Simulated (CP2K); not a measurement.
**PBE0/TZV2P-MOLOPT-PBE0-GTH (core potential) run of C2H3N (isocyanomethane)**

Aim: the energy change on altering one bond length of C2H3N (isocyanomethane) at PBE0/TZV2P-MOLOPT-PBE0-GTH (core potential), from 2 runs. 

The results are computed with CP2K 2026.2.

2 further runs of the same task are left out: 2 set aside as unsound or not needed.

**The experiment to reproduce.**

From NIST CCCBDB, for the gas: dipole moment 3.85 D.

How close the calculation comes is told below.

## (1) The structure to begin with

C2H3N: 6 atoms, total charge 0, spin state singlet. SMILES: `[C-]#[N+]C`. Geometry: relaxed at PBE0-D4/def2-TZVP.

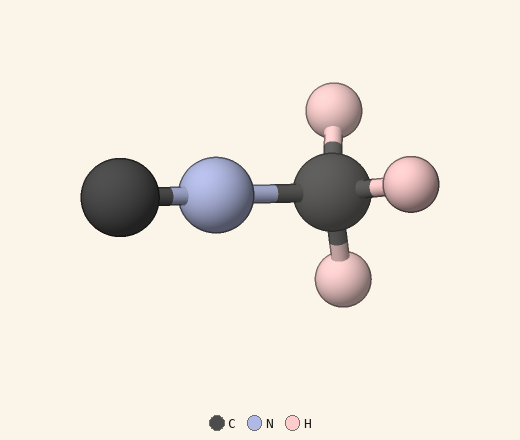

Viewed from a chosen angle; carbon dark grey, nitrogen light blue, hydrogen pink.

## (2) The energy at PBE0/TZV2P-MOLOPT-PBE0-GTH (core potential)

Input file job.inp:

```
&GLOBAL
  PROJECT_NAME job
  RUN_TYPE ENERGY
  PRINT_LEVEL MEDIUM
&END

&FORCE_EVAL
  METHOD QUICKSTEP
  &DFT
    BASIS_SET_FILE_NAME BASIS_MOLOPT_UZH
    BASIS_SET_FILE_NAME BASIS_ADMM_UZH
    POTENTIAL_FILE_NAME POTENTIAL_UZH
    &QS
      METHOD GPW
      EPS_DEFAULT 1.0E-10
    &END
    &MGRID
      CUTOFF 400
      REL_CUTOFF 50
      NGRIDS 4
    &END
    &POISSON
      PERIODIC NONE
      POISSON_SOLVER MULTIPOLE
    &END
    &SCF
      SCF_GUESS ATOMIC
      EPS_SCF 1.0E-06
      MAX_SCF 150
      ADDED_MOS 10
      &DIAGONALIZATION
        ALGORITHM STANDARD
      &END
      &MIXING
        METHOD DIRECT_P_MIXING
        ALPHA 0.4
      &END
    &END
    &XC
      &XC_FUNCTIONAL
        &PBE
          SCALE_X 0.75
          SCALE_C 1.0
        &END
      &END
      &HF
        FRACTION 0.25
        &SCREENING
          EPS_SCHWARZ 1.0E-09
        &END
        &MEMORY
          MAX_MEMORY 1050
        &END
      &END
    &END
    &AUXILIARY_DENSITY_MATRIX_METHOD
      ADMM_TYPE ADMMS
      EXCH_CORRECTION_FUNC PBEX
    &END
    &PRINT
      &MOMENTS
        PERIODIC F
        REFERENCE COM
        MAX_MOMENT 1
      &END
      &MO ON
        ENERGIES T
        OCCUPATION_NUMBERS T
        NDIGITS 6
        &EACH
          QS_SCF 0
        &END
        ADD_LAST NUMERIC
      &END
      &HIRSHFELD OFF
      &END
    &END
  &END
  &SUBSYS
    &CELL
      ABC 8.9 9.9 8.8
      PERIODIC NONE
    &END
    &COORD
      C      0.799440    -1.723200     0.884040
      N      0.355210    -0.765800     0.392860
      C     -0.182520     0.393390    -0.201820
      H     -1.130780     0.156250    -0.686030
      H      0.510850     0.783150    -0.948300
      H     -0.352210     1.156210     0.559240
    &END
    &TOPOLOGY
      &CENTER_COORDINATES
      &END
    &END
    &KIND C
      BASIS_SET ORB TZV2P-MOLOPT-PBE0-GTH-q4
      BASIS_SET AUX_FIT admm-tzp-q4
      POTENTIAL GTH-PBE0-q4
    &END
    &KIND N
      BASIS_SET ORB TZV2P-MOLOPT-PBE0-GTH-q5
      BASIS_SET AUX_FIT admm-tzp-q5
      POTENTIAL GTH-PBE0-q5
    &END
    &KIND H
      BASIS_SET ORB TZV2P-MOLOPT-PBE0-GTH-q1
      BASIS_SET AUX_FIT admm-tzp-q1
      POTENTIAL GTH-PBE0-q1
    &END
  &END
&END
```

The run is started by

```sh
$ OMP_NUM_THREADS=1 cp2k.psmp -i job.inp > job.out 2>&1
```

The program printed:

```text
CP2K| version string:                                       CP2K version 2026.2
[...]
 GLOBAL| Method name                                                        CP2K
[...]
 GLOBAL| Run type                                                         ENERGY
[...]
 DFT| Spin restricted Kohn-Sham (RKS) calculation                            RKS
 DFT| Multiplicity                                                             1
[...]
 DFT| Charge                                                                   0
[...]
 FUNCTIONAL| PBE:
 QS| Method:                                                                 GPW
[...]
 QS| Density cutoff [a.u.]:                                                200.0
[...]
 QS| Relative density cutoff [a.u.]:                                        25.0
[...]
                             - Atoms:                                          6
[...]
                             - Spherical basis functions:                    129
[...]
 Number of electrons:                                                         16
[...]
     1 P_Mix/Diag. 0.40E+00    2.5     1.44575943       -20.7179730165 -2.07E+01
[...]
    15 DIIS/Diag.  0.11E-05    1.7     0.00000062       -23.0369741874 -9.42E-11
  *** SCF run converged in    15 steps ***
[...]
  Overlap energy of the core charge distribution:               0.00000732507720
  Self energy of the core charge distribution:                -55.58697274074002
  Core Hamiltonian energy:                                     16.89232963738410
  Hartree energy:                                              22.62670629938285
  Exchange-correlation energy:                                 -5.36953413817899
  Hartree-Fock Exchange energy:                                -1.59951057033723
  Total energy:                                               -23.03697418741210
[...]
                     Mulliken Population Analysis
 #  Atom  Element  Kind  Atomic population                           Net charge
       1     C        1          4.107779                             -0.107779
       2     N        2          5.100116                             -0.100116
       3     C        1          4.035712                             -0.035712
       4     H        3          0.918860                              0.081140
       5     H        3          0.918969                              0.081031
       6     H        3          0.918564                              0.081436
 # Total charge                             16.000000                 -0.000000
[...]
  Dipole moment [Debye]
    X= -0.1517021E+01 Y=  0.3263976E+01 Z= -0.1679273E+01  Total=      3.9717562
 ENERGY| Total FORCE_EVAL ( QS ) energy [hartree]            -23.036974187412103
[...]
```

Run time: 28 s. Hardware: 1 thread of Arm Neoverse V1, shared host; peak memory 0.73 GiB.

## (3) The distorted shape at the same level

Input file calc.inp:

```
&GLOBAL
 PROJECT calc
 RUN_TYPE ENERGY
 PRINT_LEVEL MEDIUM
&END GLOBAL

&FORCE_EVAL
 METHOD QUICKSTEP
 &DFT
  BASIS_SET_FILE_NAME BASIS_MOLOPT_UZH
  BASIS_SET_FILE_NAME BASIS_ADMM_UZH
  POTENTIAL_FILE_NAME POTENTIAL_UZH
  # Quickstep
  &QS
   METHOD GPW
   EPS_DEFAULT 1.0E-10
  &END QS
  &MGRID
   CUTOFF 400
   REL_CUTOFF 50
   NGRIDS 4
  &END MGRID
  # isolated system
  &POISSON
   PERIODIC NONE
   POISSON_SOLVER MULTIPOLE
  &END POISSON
  # self-consistent field
  &SCF
   SCF_GUESS ATOMIC
   EPS_SCF 1.0E-06
   MAX_SCF 80
   ADDED_MOS 5
   &DIAGONALIZATION
    ALGORITHM STANDARD
   &END DIAGONALIZATION
   &MIXING
    METHOD DIRECT_P_MIXING
    ALPHA 0.4
   &END MIXING
  &END SCF
  # functional
  &XC
   &XC_FUNCTIONAL
    &PBE
     SCALE_X 0.75
     SCALE_C 1.0
    &END PBE
   &END XC_FUNCTIONAL
   # exact exchange
   &HF
    FRACTION 0.25
    &SCREENING
     EPS_SCHWARZ 1.0E-09
    &END SCREENING
    &MEMORY
     MAX_MEMORY 1050
    &END MEMORY
   &END HF
  &END XC
  &AUXILIARY_DENSITY_MATRIX_METHOD
   ADMM_TYPE ADMMS
   EXCH_CORRECTION_FUNC PBEX
  &END AUXILIARY_DENSITY_MATRIX_METHOD
  # extra output
  &PRINT
   &MOMENTS
    PERIODIC F
    REFERENCE COM
    MAX_MOMENT 1
   &END MOMENTS
   &MO ON
    ENERGIES T
    OCCUPATION_NUMBERS T
    NDIGITS 6
    &EACH
     QS_SCF 0
    &END EACH
    ADD_LAST NUMERIC
   &END MO
   &HIRSHFELD OFF
   &END HIRSHFELD
  &END PRINT
 &END DFT
 &SUBSYS
  &CELL
   ABC 9.2 9.9 8.8
   PERIODIC NONE
  &END CELL
  &COORD
   UNIT bohr
   C      2.0483611    -3.1219239     1.9451272
   N      1.2088880    -1.3127001     1.0169315
   C      0.1927256     0.8778515    -0.1068508
   H     -2.1368645     0.2952697    -1.2964088
   H      1.5030050     1.6143911    -1.5174935
   H     -0.1279420     2.3193724     1.3313442
  &END COORD
  &TOPOLOGY
   &CENTER_COORDINATES
   &END CENTER_COORDINATES
  &END TOPOLOGY
  &KIND C
   BASIS_SET ORB TZV2P-MOLOPT-PBE0-GTH-q4
   BASIS_SET AUX_FIT admm-tzp-q4
   POTENTIAL GTH-PBE0-q4
  &END KIND
  &KIND N
   BASIS_SET ORB TZV2P-MOLOPT-PBE0-GTH-q5
   BASIS_SET AUX_FIT admm-tzp-q5
   POTENTIAL GTH-PBE0-q5
  &END KIND
  &KIND H
   BASIS_SET ORB TZV2P-MOLOPT-PBE0-GTH-q1
   BASIS_SET AUX_FIT admm-tzp-q1
   POTENTIAL GTH-PBE0-q1
  &END KIND
 &END SUBSYS
&END FORCE_EVAL
```

The run is started by

```sh
$ OMP_NUM_THREADS=1 cp2k.psmp -i calc.inp > calc.out 2>&1
```

The program printed:

```text
CP2K| version string:                                       CP2K version 2026.2
[...]
 GLOBAL| Method name                                                        CP2K
[...]
 GLOBAL| Run type                                                         ENERGY
[...]
 DFT| Spin restricted Kohn-Sham (RKS) calculation                            RKS
 DFT| Multiplicity                                                             1
[...]
 DFT| Charge                                                                   0
[...]
 FUNCTIONAL| PBE:
 QS| Method:                                                                 GPW
[...]
 QS| Density cutoff [a.u.]:                                                200.0
[...]
 QS| Relative density cutoff [a.u.]:                                        25.0
[...]
                             - Atoms:                                          6
[...]
                             - Spherical basis functions:                    129
[...]
 Number of electrons:                                                         16
[...]
     1 P_Mix/Diag. 0.40E+00    2.7     1.12279090       -20.8057880932 -2.08E+01
[...]
    16 DIIS/Diag.  0.15E-05    1.9     0.00000082       -22.9989629838 -1.08E-12
  *** SCF run converged in    16 steps ***
[...]
  Overlap energy of the core charge distribution:               0.00000697916221
  Self energy of the core charge distribution:                -55.58697274074002
  Core Hamiltonian energy:                                     16.64292396031868
  Hartree energy:                                              22.81948514112316
  Exchange-correlation energy:                                 -5.30050627326740
  Hartree-Fock Exchange energy:                                -1.57390005043014
  Total energy:                                               -22.99896298383352
[...]
                     Mulliken Population Analysis
 #  Atom  Element  Kind  Atomic population                           Net charge
       1     C        1          4.107347                             -0.107347
       2     N        2          5.085159                             -0.085159
       3     C        1          4.086466                             -0.086466
       4     H        3          0.908822                              0.091178
       5     H        3          0.906301                              0.093699
       6     H        3          0.905905                              0.094095
 # Total charge                             16.000000                 -0.000000
[...]
  Dipole moment [Debye]
    X= -0.1382858E+01 Y=  0.3180899E+01 Z= -0.1582242E+01  Total=      3.8123359
 ENERGY| Total FORCE_EVAL ( QS ) energy [hartree]            -22.998962983833518
[...]
```

Wall time 33 s (1 thread of Arm Neoverse V1, shared host); peak memory 0.79 GiB.

## (4) Summary of results

At PBE0/TZV2P-MOLOPT-PBE0-GTH (core potential):

| quantity | value |
| --- | --- |
| first shape: total energy | -23.03697 Eh |
| first shape: dipole moment | 3.97 D |
| first shape: HOMO energy | -8.69 eV |
| first shape: LUMO energy | 0.79 eV |
| first shape: HOMO–LUMO gap | 9.48 eV |
| distorted shape: total energy | -22.99896 Eh |
| distorted shape: dipole moment | 3.81 D |
| distorted shape: HOMO energy | -8.76 eV |
| distorted shape: LUMO energy | -0.09 eV |
| distorted shape: HOMO–LUMO gap | 8.67 eV |
| energy change with the C3–H4 bond stretched from 1.091 to 1.418 Å | 1.034 eV |

**Reading.** With the C3–H4 bond stretched from 1.091 to 1.418 Å the energy rises by 1.03 eV (100 kJ/mol). Experiment gives 3.85 D for the dipole moment (NIST CCCBDB), so the computed value is 0.12 D (3 %) too high.
